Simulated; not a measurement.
# Run report: Cu4BO5, geometry relaxation (part 1 of 2)

Cu4BO5 (slab, 10 atoms in the cell), computed with DFT PBE, scalar-relativistic, plane waves, PAW, no spin polarisation.

The structure derives from a Materials Project entry. The input holds or restrains some coordinates. Forces given for the steps count only the free coordinates. It belongs to a series of runs on one base structure; here: B put at a top O site. Figures and captions count atoms from 1; the log counts them from 0 in places.

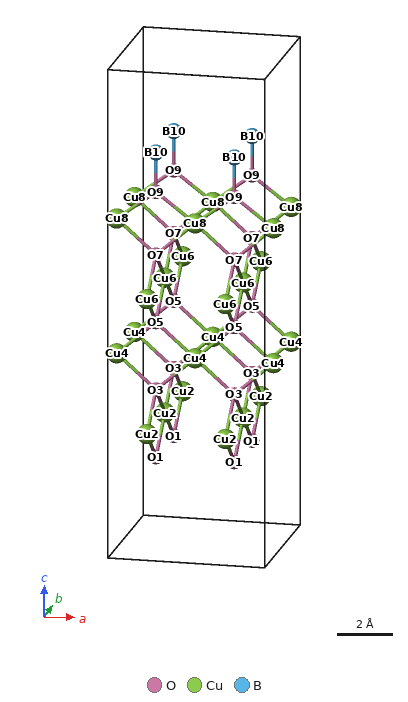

The input geometry (ball-and-stick view of the 2 × 2 repeat of the cell, with the vacuum cut short, seen slightly off an axis; atoms are numbered from 1 in the order of the input). An atom can appear more than once, as a periodic image. Near neighbours in the periodic cell (some may lie outside the picture): O has 2 Cu at 1.96 Å; Cu has 4 O at 1.85 to 1.96 Å; O has 4 Cu at 1.95 to 1.96 Å; O has 1 B at 1.50 Å and 2 Cu at 1.85 Å; B has 1 O at 1.50 Å.

Input
```yaml
crystal:
  lattice:
    - [2.9487032657, 0.0, 0.0]
    - [-0.0081921842, 2.9486918858, 0.0]
    - [0.0, 0.0, 29.3025242215]
  atoms:
    - { symbol: O, position: [0.5, 0.5, 0.2900773987] }
    - { symbol: Cu, position: [0.5, 0.0, 0.3340263608] }
    - { symbol: O, position: [0.5, 0.5, 0.3779753229] }
    - { symbol: Cu, position: [0.0, 0.5, 0.421924285] }
    - { symbol: O, position: [0.5, 0.5, 0.4657970641] }
    - { symbol: Cu, position: [0.5, 0.0, 0.5095556246] }
    - { symbol: O, position: [0.5, 0.5, 0.5534306575] }
    - { symbol: Cu, position: [0.0, 0.5, 0.597377592] }
    - { symbol: O, position: [0.5, 0.5, 0.6352436854] }
    - { symbol: B, position: [0.5, 0.5, 0.6864338145] }
basis:
  ecutwfc: 420
kpoints:
  mp_grid: { grid: [10, 10, 1] }
hamiltonian:
  xc: pbe
scf:
  occupations: { method: gaussian, width: 0.1 }
output:
  forces: true
  eigenvalues: true
  write_density: true
  write_potential: true
  elf: true
  volumetric_format: npy
relax:
  adjacent_minimum: "off"
  f_tol: 0.03
  max_steps: 70
  constraints: [{ sites: [0, 1, 2, 3] }]
efield:
  axis: 3
  dipole_correction: true
  ramp_width: 0.04
```

Run on 2 threads of Arm Neoverse V2, 24 GiB of memory available, shared host.

Launched with:
```bash
dft run input.yaml --threads 2 --pin off --max-ram 5120MiB --backend cpu --events-out ev --progress --plain --runs-dir out
```

Log
```
Engine: dft, aarch64-unknown-linux-gnu
Pseudopotentials: kind: paw
Pseudopotential: O, paw, valence charge 6, recommended cutoff 420 eV (normal), O.paw
Pseudopotential: Cu, paw, valence charge 19, recommended cutoff 420 eV (normal), Cu.paw
Pseudopotential: B, paw, valence charge 3, recommended cutoff 420 eV (normal), B.paw
Functional definition: PBE
  parameter kappa = 0.804
  parameter beta = 0.06672455060314922
  exchange = pbe_x(kappa = kappa, mu = beta*pi^2/3)
  correlation = pbe_c(beta = beta)
Crystal: 10 atoms, lattice volume = 254.780 Å³
Basis set: ecut = 420 eV, 4845 PW (Γ), exchange–correlation on 40×40×400 points (8 copies of the dense FFT grid, shifted against one another)
Bands: 66, of which v1, the nominal top of the filled ones, is band 55 counted from 1 (54 counted from 0)
Symmetry: 2 space group operations
Space group: P2 (ITA 3), of the structure as read, at distance tolerance 6.3e-5 Å
k-points: 52 of 100
Non-local potential: O, projectors of the file, l = 0: 2, l = 1: 2, l = 2: 1
Non-local potential: Cu, projectors of the file, l = 0: 3, l = 1: 2, l = 2: 3, l = 3: 1
Non-local potential: B, projectors of the file, l = 0: 2, l = 1: 2, l = 2: 1
PAW form: soft (Blöchl's): semilocal exchange-correlation on the pseudo side does not see the compensation charge
PAW one-centre angular grid: O, 110 points (default); XC on 64 Gauss nodes
PAW one-centre angular grid: Cu, 590 points (default); XC on 64 Gauss nodes
PAW one-centre angular grid: B, 110 points (default); XC on 64 Gauss nodes
Initial density: superposition of atomic densities (neutral atoms: chi_scale 0, normalization atom), corrected by the library's trained network
Initial wavefunctions: pseudopotential atomic-orbital guess
Functional: x = pbe(κ = 0.804, μ = 0.2195149727645171), c = pbe(β = 0.06672455060314922)
SCF iter   1: F=—  HF=-29483.442552 eV  |F-HF|=—  |Δ(HF+E_count)|=         —  Δρ=1.29e-2  dr2=1.72e0  ethr=1.77e-3  p=0.106 e·Å  D=7.50e-2 V/Å  ΔV_dip=-2.20 eV  dr2_dipole=3.84e-1  V_vac-E_F(+/−)=6.27/8.47 eV  ⟨swp⟩=7.4  Hψ=14109  notcnv=0  defer=91
efield: sawtooth ramp at fractional position 0.9683 (placed from the atoms, in the widest stretch of the axis that holds none; the zero of the levels goes with the place), width 0.0400; the density the first Hamiltonian is built on has a dipole p = 0.106 e·Å; the dipole correction subtracts the counter field D = 7.50e-2 V/Å, which shifts the + side's vacuum level by -2.20 eV against the − side's; the planar-averaged density in the ramp window peaks in size at 8.9e-6 e/Å³
preconditioner: auto → LDOS  [metal: Δε(μ)=0.011 eV  Ē_g=9.842 eV  σ=0.100 eV  W_gap=0.06  n_scr=58 (ndim 8)  ℏωp=20.4 eV  f_vac=0.529  D(μ)=5.14/eV (n_scr^D=16)  β→1.0]
SCF iter   2: F=—  HF=-29483.391741 eV  |F-HF|=—  |Δ(HF+E_count)|=   5.08e-2  Δρ=5.42e-3  dr2=1.55e-1  ethr=1.58e-3  p=0.095 e·Å  D=6.77e-2 V/Å  ΔV_dip=-1.98 eV  dr2_dipole=2.52e-2  V_vac-E_F(+/−)=6.47/8.45 eV  ⟨swp⟩=2.0  Hψ=4281  notcnv=0  defer=170
SCF iter   3: F=—  HF=-29483.398176 eV  |F-HF|=—  |Δ(HF+E_count)|=   6.43e-3  Δρ=2.32e-3  dr2=1.98e-2  ethr=1.42e-4  p=0.103 e·Å  D=7.34e-2 V/Å  ΔV_dip=-2.15 eV  dr2_dipole=6.32e-3  V_vac-E_F(+/−)=6.31/8.46 eV  ⟨swp⟩=2.0  Hψ=4249  notcnv=0  defer=170
SCF iter   4: F=—  HF=-29483.398579 eV  |F-HF|=—  |Δ(HF+E_count)|=   4.03e-4  Δρ=8.22e-4  dr2=4.43e-3  ethr=1.82e-5  p=0.102 e·Å  D=7.26e-2 V/Å  ΔV_dip=-2.13 eV  dr2_dipole=1.12e-3  V_vac-E_F(+/−)=6.32/8.45 eV  ⟨swp⟩=1.5  Hψ=3482  notcnv=0  defer=167
SCF iter   5: F=—  HF=-29483.398897 eV  |F-HF|=—  |Δ(HF+E_count)|=   3.17e-4  Δρ=3.95e-4  dr2=3.15e-4  ethr=4.07e-6  p=0.102 e·Å  D=7.25e-2 V/Å  ΔV_dip=-2.12 eV  dr2_dipole=5.33e-6  V_vac-E_F(+/−)=6.32/8.44 eV  ⟨swp⟩=1.2  Hψ=3307  notcnv=0  defer=167
SCF iter   6: F=—  HF=-29483.398956 eV  |F-HF|=—  |Δ(HF+E_count)|=   5.93e-5  Δρ=1.63e-4  dr2=1.81e-4  ethr=2.89e-7  p=0.102 e·Å  D=7.25e-2 V/Å  ΔV_dip=-2.13 eV  dr2_dipole=5.92e-5  V_vac-E_F(+/−)=6.32/8.44 eV  ⟨swp⟩=2.1  Hψ=4631  notcnv=0  defer=167
SCF iter   7: F=—  HF=-29483.398975 eV  |F-HF|=—  |Δ(HF+E_count)|=   1.92e-5  Δρ=1.33e-4  dr2=5.35e-5  ethr=1.66e-7  p=0.102 e·Å  D=7.25e-2 V/Å  ΔV_dip=-2.12 eV  dr2_dipole=9.61e-7  V_vac-E_F(+/−)=6.32/8.44 eV  ⟨swp⟩=1.0  Hψ=3264  notcnv=0  defer=167
SCF iter   8: F=-29483.398972 eV  HF=-29483.398973 eV  |F-HF|=8.72e-7  |Δ(HF+E_count)|=   2.16e-6  Δρ=2.95e-5  dr2=3.72e-6  ethr=2.06e-8  p=0.102 e·Å  D=7.25e-2 V/Å  ΔV_dip=-2.12 eV  dr2_dipole=1.01e-6  V_vac-E_F(+/−)=6.32/8.44 eV  ⟨swp⟩=22.8  Hψ=36616  notcnv=0
SCF 1 converged in 8 iterations: F = -29483.398972 eV  dr2 = 3.72e-6
  greatest PAW one-centre occupation: 1.000 electrons in one spin orbital (limit 2), on the Cu atom at site 7 (counted from 0), in its partial waves of l = 0
relax step   1: F+E_penalty+E_count = -29483.39897217 eV  Δ(F+E_penalty+E_count) = +0.000e0 eV  max|allowed force component| = 6.644e0 eV/Å  Δτ_max = 0.0000 Å  (8 SCF iters, dr2 threshold 2.25e-5 eV, accepted)
Initial density: handed on by an earlier stage of this run
Initial wavefunctions: those handed on with the density
iter 1 solved again at ethr=1.82e-3 eV; its pass at ethr=3.10e-3 eV (dr2=1.99e0 eV) is discarded
SCF iter   1: F=—  HF=-29483.988591 eV  |F-HF|=—  |Δ(HF+E_count)|=         —  Δρ=1.33e-2  dr2=2.05e0  ethr=1.82e-3  p=0.102 e·Å  D=7.25e-2 V/Å  ΔV_dip=-2.12 eV  dr2_dipole=1.06e0  V_vac-E_F(+/−)=6.37/8.49 eV  ⟨swp⟩=1.0  Hψ=11463  notcnv=0  defer=141
efield: sawtooth ramp at fractional position 0.9683 (handed on by an earlier solve), width 0.0400; the density the first Hamiltonian is built on has a dipole p = 0.102 e·Å; the dipole correction subtracts the counter field D = 7.25e-2 V/Å, which shifts the + side's vacuum level by -2.12 eV against the − side's; the planar-averaged density in the ramp window peaks in size at 6.7e-6 e/Å³
preconditioner: auto → LDOS  [metal: Δε(μ)=0.028 eV  Ē_g=9.956 eV  σ=0.100 eV  W_gap=0.15  n_scr=58 (ndim 8)  ℏωp=20.4 eV  f_vac=0.529  D(μ)=6.54/eV (n_scr^D=32)  β→1.0]
SCF iter   2: F=—  HF=-29483.936208 eV  |F-HF|=—  |Δ(HF+E_count)|=   5.24e-2  Δρ=4.71e-3  dr2=6.97e-2  ethr=1.82e-3  p=0.092 e·Å  D=6.53e-2 V/Å  ΔV_dip=-1.91 eV  dr2_dipole=1.47e-4  V_vac-E_F(+/−)=6.54/8.45 eV  ⟨swp⟩=2.0  Hψ=5427  notcnv=0  defer=141
SCF iter   3: F=—  HF=-29483.948432 eV  |F-HF|=—  |Δ(HF+E_count)|=   1.22e-2  Δρ=9.95e-3  dr2=3.87e-1  ethr=6.40e-5  p=0.092 e·Å  D=6.56e-2 V/Å  ΔV_dip=-1.92 eV  dr2_dipole=1.18e-1  V_vac-E_F(+/−)=6.54/8.46 eV  ⟨swp⟩=2.3  Hψ=6777  notcnv=0  defer=153
SCF iter   4: F=—  HF=-29483.928396 eV  |F-HF|=—  |Δ(HF+E_count)|=   2.00e-2  Δρ=1.03e-3  dr2=3.23e-3  ethr=6.40e-5  p=0.092 e·Å  D=6.53e-2 V/Å  ΔV_dip=-1.91 eV  dr2_dipole=3.39e-4  V_vac-E_F(+/−)=6.53/8.44 eV  ⟨swp⟩=2.0  Hψ=6534  notcnv=0  defer=160
SCF iter   5: F=—  HF=-29483.930025 eV  |F-HF|=—  |Δ(HF+E_count)|=   1.63e-3  Δρ=7.49e-4  dr2=1.41e-3  ethr=2.96e-6  p=0.092 e·Å  D=6.56e-2 V/Å  ΔV_dip=-1.92 eV  dr2_dipole=1.66e-4  V_vac-E_F(+/−)=6.52/8.45 eV  ⟨swp⟩=2.0  Hψ=5053  notcnv=0  defer=162
SCF iter   6: F=—  HF=-29483.930388 eV  |F-HF|=—  |Δ(HF+E_count)|=   3.64e-4  Δρ=5.11e-4  dr2=7.84e-4  ethr=1.30e-6  p=0.092 e·Å  D=6.56e-2 V/Å  ΔV_dip=-1.92 eV  dr2_dipole=1.19e-4  V_vac-E_F(+/−)=6.52/8.45 eV  ⟨swp⟩=1.3  Hψ=3366  notcnv=0  defer=162
SCF iter   7: F=—  HF=-29483.930445 eV  |F-HF|=—  |Δ(HF+E_count)|=   5.63e-5  Δρ=1.99e-4  dr2=1.08e-4  ethr=7.19e-7  p=0.092 e·Å  D=6.56e-2 V/Å  ΔV_dip=-1.92 eV  dr2_dipole=9.39e-6  V_vac-E_F(+/−)=6.52/8.45 eV  ⟨swp⟩=1.2  Hψ=3307  notcnv=0  defer=162
SCF iter   8: F=-29483.930442 eV  HF=-29483.930435 eV  |F-HF|=6.52e-6  |Δ(HF+E_count)|=   9.49e-6  Δρ=6.38e-5  dr2=8.81e-6  ethr=9.17e-8  p=0.092 e·Å  D=6.57e-2 V/Å  ΔV_dip=-1.92 eV  dr2_dipole=2.03e-7  V_vac-E_F(+/−)=6.52/8.45 eV  ⟨swp⟩=21.0  Hψ=36035  notcnv=0
SCF 2 converged in 8 iterations: F = -29483.930442 eV  dr2 = 8.81e-6
[... from here on the iterations of each SCF are left out, up to the last one ...]
  Residual-converged pass: ⟨swp⟩=1.0  Hψ=3640  notcnv=0  max |occ|·‖R‖ = 7.0e-9 eV (tolerance 1.0e-8 eV)  dr2=8.81e-6  dr2_onsite=1.97e-6  max |Δocc| = 5.9e-11
relax step   2: F+E_penalty+E_count = -29483.93044166 eV  Δ(F+E_penalty+E_count) = -5.315e-1 eV  max|allowed force component| = 5.225e0 eV/Å  Δτ_max = 0.0740 Å  (8 SCF iters, dr2 threshold 1.00e-4 eV, accepted)
efield: sawtooth ramp at fractional position 0.9683 (handed on by an earlier solve), width 0.0400; the density the first Hamiltonian is built on has a dipole p = 0.092 e·Å; the dipole correction subtracts the counter field D = 6.57e-2 V/Å, which shifts the + side's vacuum level by -1.92 eV against the − side's; the planar-averaged density in the ramp window peaks in size at 4.3e-6 e/Å³
preconditioner: auto → LDOS  [metal: Δε(μ)=0.006 eV  Ē_g=10.329 eV  σ=0.100 eV  W_gap=0.04  n_scr=58 (ndim 8)  ℏωp=20.4 eV  f_vac=0.531  D(μ)=5.42/eV (n_scr^D=18)  β→1.0]
SCF 3 converged in 11 iterations: F = -29483.268766 eV  dr2 = 5.63e-6
relax step   3: F+E_penalty+E_count = -29483.26876644 eV  Δ(F+E_penalty+E_count) = +6.617e-1 eV  max|allowed force component| = 1.635e1 eV/Å  Δτ_max = 0.1976 Å  (11 SCF iters, dr2 threshold 1.00e-4 eV, rejected (line search))
efield: sawtooth ramp at fractional position 0.9683 (handed on by an earlier solve), width 0.0400; the density the first Hamiltonian is built on has a dipole p = 0.082 e·Å; the dipole correction subtracts the counter field D = 5.82e-2 V/Å, which shifts the + side's vacuum level by -1.71 eV against the − side's; the planar-averaged density in the ramp window peaks in size at 5.7e-6 e/Å³
preconditioner: auto → LDOS  [metal: Δε(μ)=0.008 eV  Ē_g=10.145 eV  σ=0.100 eV  W_gap=0.05  n_scr=58 (ndim 8)  ℏωp=20.4 eV  f_vac=0.530  D(μ)=8.08/eV (n_scr^D=66)  β→1.0]
SCF 4 converged in 13 iterations: F = -29484.297560 eV  dr2 = 7.49e-8
relax step   4: F+E_penalty+E_count = -29484.29755952 eV  Δ(F+E_penalty+E_count) = -3.671e-1 eV  max|allowed force component| = 2.237e0 eV/Å  Δτ_max = 0.0988 Å  (13 SCF iters, accepted)
efield: sawtooth ramp at fractional position 0.9683 (handed on by an earlier solve), width 0.0400; the density the first Hamiltonian is built on has a dipole p = 0.086 e·Å; the dipole correction subtracts the counter field D = 6.10e-2 V/Å, which shifts the + side's vacuum level by -1.79 eV against the − side's; the planar-averaged density in the ramp window peaks in size at 6.0e-6 e/Å³
preconditioner: auto → LDOS  [metal: Δε(μ)=0.006 eV  Ē_g=10.069 eV  σ=0.100 eV  W_gap=0.03  n_scr=58 (ndim 8)  ℏωp=20.4 eV  f_vac=0.526  D(μ)=7.80/eV (n_scr^D=56)  β→1.0]
SCF 5 converged in 10 iterations: F = -29484.387766 eV  dr2 = 2.72e-6
relax step   5: F+E_penalty+E_count = -29484.38776619 eV  Δ(F+E_penalty+E_count) = -9.021e-2 eV  max|allowed force component| = 5.194e-1 eV/Å  Δτ_max = 0.1000 Å  (10 SCF iters, dr2 threshold 1.00e-4 eV, accepted)
efield: sawtooth ramp at fractional position 0.9683 (handed on by an earlier solve), width 0.0400; the density the first Hamiltonian is built on has a dipole p = 0.083 e·Å; the dipole correction subtracts the counter field D = 5.92e-2 V/Å, which shifts the + side's vacuum level by -1.74 eV against the − side's; the planar-averaged density in the ramp window peaks in size at 5.0e-6 e/Å³
preconditioner: auto → LDOS  [metal: Δε(μ)=0.010 eV  Ē_g=10.088 eV  σ=0.100 eV  W_gap=0.06  n_scr=58 (ndim 8)  ℏωp=20.4 eV  f_vac=0.526  D(μ)=8.30/eV (n_scr^D=66)  β→1.0]
SCF 6 converged in 8 iterations: F = -29484.396096 eV  dr2 = 2.08e-6
relax step   6: F+E_penalty+E_count = -29484.39609575 eV  Δ(F+E_penalty+E_count) = -8.330e-3 eV  max|allowed force component| = 4.040e-2 eV/Å  Δτ_max = 0.0407 Å  (8 SCF iters, dr2 threshold 1.69e-5 eV, accepted)
SCF iter   1: F=—  HF=-29484.396770 eV  |F-HF|=—  |Δ(HF+E_count)|=         —  Δρ=4.26e-4  dr2=7.57e-4  ethr=7.69e-6  p=0.083 e·Å  D=5.88e-2 V/Å  ΔV_dip=-1.72 eV  dr2_dipole=1.67e-4  V_vac-E_F(+/−)=6.73/8.45 eV  ⟨swp⟩=2.0  Hψ=6397  notcnv=0  defer=104
efield: sawtooth ramp at fractional position 0.9683 (handed on by an earlier solve), width 0.0400; the density the first Hamiltonian is built on has a dipole p = 0.083 e·Å; the dipole correction subtracts the counter field D = 5.88e-2 V/Å, which shifts the + side's vacuum level by -1.72 eV against the − side's; the planar-averaged density in the ramp window peaks in size at 5.6e-6 e/Å³
preconditioner: auto → LDOS  [metal: Δε(μ)=0.004 eV  Ē_g=10.090 eV  σ=0.100 eV  W_gap=0.02  n_scr=58 (ndim 8)  ℏωp=20.4 eV  f_vac=0.526  D(μ)=8.41/eV (n_scr^D=66)  β→1.0]
SCF iter   2: F=—  HF=-29484.396712 eV  |F-HF|=—  |Δ(HF+E_count)|=   5.85e-5  Δρ=1.79e-4  dr2=1.16e-4  ethr=6.95e-7  p=0.083 e·Å  D=5.88e-2 V/Å  ΔV_dip=-1.72 eV  dr2_dipole=5.08e-7  V_vac-E_F(+/−)=6.73/8.45 eV  ⟨swp⟩=2.0  Hψ=5560  notcnv=0  defer=118
SCF iter   3: F=—  HF=-29484.396714 eV  |F-HF|=—  |Δ(HF+E_count)|=   2.70e-6  Δρ=6.86e-5  dr2=2.09e-5  ethr=1.07e-7  p=0.083 e·Å  D=5.88e-2 V/Å  ΔV_dip=-1.72 eV  dr2_dipole=5.23e-6  V_vac-E_F(+/−)=6.73/8.45 eV  ⟨swp⟩=2.0  Hψ=5221  notcnv=0  defer=118
SCF iter   4: F=—  HF=-29484.396202 eV  |F-HF|=—  |Δ(HF+E_count)|=   5.13e-4  Δρ=7.94e-5  dr2=2.94e-5  ethr=1.91e-8  p=0.083 e·Å  D=5.88e-2 V/Å  ΔV_dip=-1.72 eV  dr2_dipole=8.27e-6  V_vac-E_F(+/−)=6.73/8.45 eV  ⟨swp⟩=2.0  Hψ=5185  notcnv=0  defer=118
SCF iter   5: F=—  HF=-29484.396203 eV  |F-HF|=—  |Δ(HF+E_count)|=   1.28e-6  Δρ=4.41e-5  dr2=6.28e-6  ethr=1.91e-8  p=0.083 e·Å  D=5.88e-2 V/Å  ΔV_dip=-1.72 eV  dr2_dipole=1.31e-6  V_vac-E_F(+/−)=6.73/8.45 eV  ⟨swp⟩=1.0  Hψ=3241  notcnv=0  defer=118
SCF iter   6: F=—  HF=-29484.396203 eV  |F-HF|=—  |Δ(HF+E_count)|=   1.43e-7  Δρ=2.29e-5  dr2=1.74e-6  ethr=5.76e-9  p=0.083 e·Å  D=5.88e-2 V/Å  ΔV_dip=-1.72 eV  dr2_dipole=3.58e-7  V_vac-E_F(+/−)=6.73/8.45 eV  ⟨swp⟩=1.0  Hψ=3243  notcnv=0  defer=118
SCF iter   7: F=—  HF=-29484.396204 eV  |F-HF|=—  |Δ(HF+E_count)|=   4.23e-7  Δρ=1.15e-5  dr2=4.51e-7  ethr=1.60e-9  p=0.083 e·Å  D=5.88e-2 V/Å  ΔV_dip=-1.72 eV  dr2_dipole=8.16e-8  V_vac-E_F(+/−)=6.73/8.45 eV  ⟨swp⟩=1.8  Hψ=3702  notcnv=0  defer=118
SCF iter   8: F=-29484.396204 eV  HF=-29484.396204 eV  |F-HF|=1.67e-8  |Δ(HF+E_count)|=   4.37e-8  Δρ=5.49e-6  dr2=9.45e-8  ethr=9.17e-11  p=0.083 e·Å  D=5.88e-2 V/Å  ΔV_dip=-1.72 eV  dr2_dipole=1.57e-8  V_vac-E_F(+/−)=6.73/8.45 eV  ⟨swp⟩=14.5  Hψ=26926  notcnv=0
SCF 7 converged in 8 iterations: F = -29484.396204 eV  dr2 = 9.45e-8
relax step   7: F+E_penalty+E_count = -29484.39620365 eV  Δ(F+E_penalty+E_count) = -1.079e-4 eV  max|allowed force component| = 2.780e-3 eV/Å  Δτ_max = 0.0035 Å  (8 SCF iters, accepted)
```

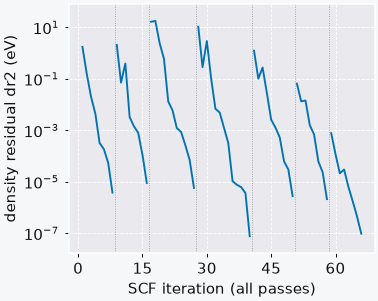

Convergence of the self-consistent field: density residual dr2 against the SCF iteration. The dotted lines part the SCF passes of the relaxation: geometry steps, rejected trials and re-solves on a re-selected basis. The 7 passes take 8 to 13 iterations each, 66 in all.

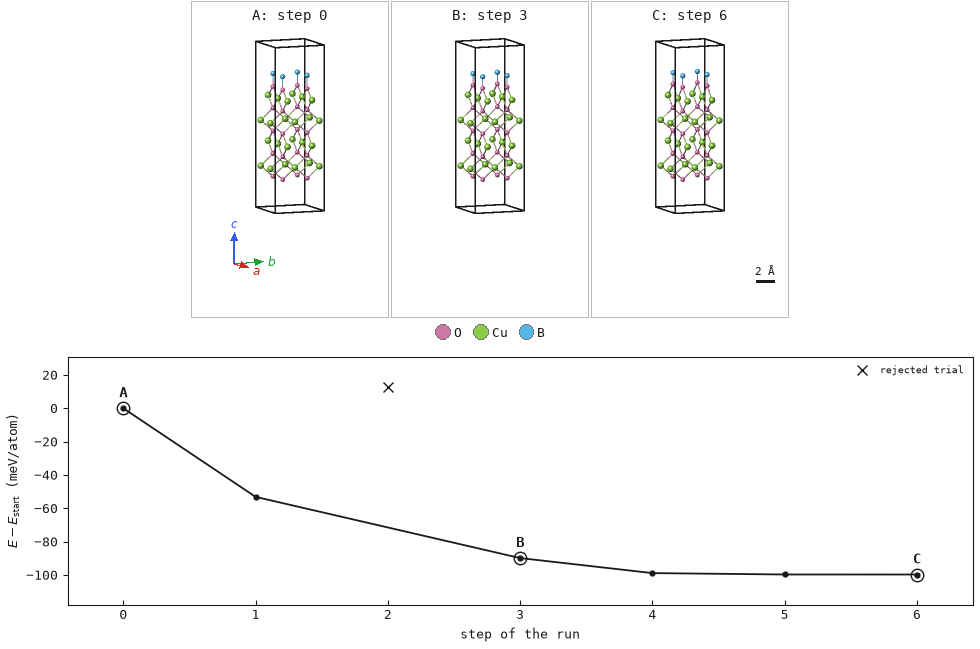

Frames of the restrained relaxation (ball-and-stick view of the 2 × 2 repeat of the cell, with the vacuum cut short, seen slightly off an axis) above the curves, on which the letters mark them (the first geometry is step 0 here and step 1 in the log).

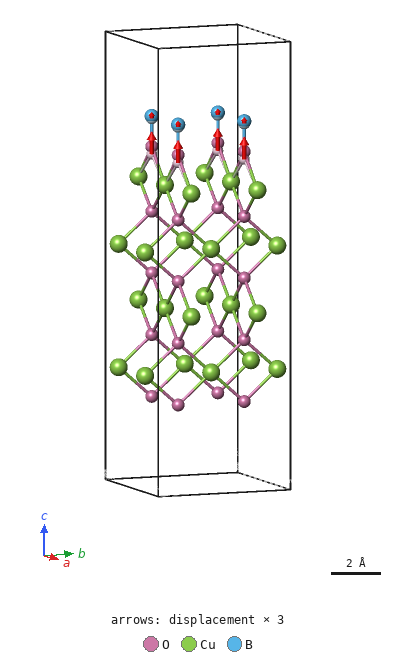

Start (faint) and end (solid) with the displacements as red arrows, magnified 3 times (ball-and-stick view of the 2 × 2 repeat of the cell, with the vacuum cut short, seen slightly off an axis). The energy falls by 99.7 meV per atom in 6 geometry steps. Largest force component: 6.6 eV/Å at the start, 0.0028 eV/Å at the end. The line search rejected the trial step at point 2 (counted from 0) and went back. The atom that moves furthest is O9 (0.32 Å). Largest moves by element: O 0.32 Å, B 0.08 Å, Cu 0.01 Å. The cell stays as it was. Among the contacts that change: O9–B10 1.500 → 1.268 Å, Cu8–O9 1.845 → 2.054 Å, O7–Cu8 1.958 → 1.951 Å. Among the angles that change: O9–Cu8–O9 106.1° → 91.8°, Cu8–O9–Cu8 106.1° → 91.8°, Cu8–O9–B10 127.0° → 134.1°. (Atoms are counted from 1 in the order of the input.)

Timing: the PBE relaxation behind this (10 atoms in its input) took 7.7 min (wall time) on 2 threads of Arm Neoverse V2. The machine was shared, and the program was a development build.
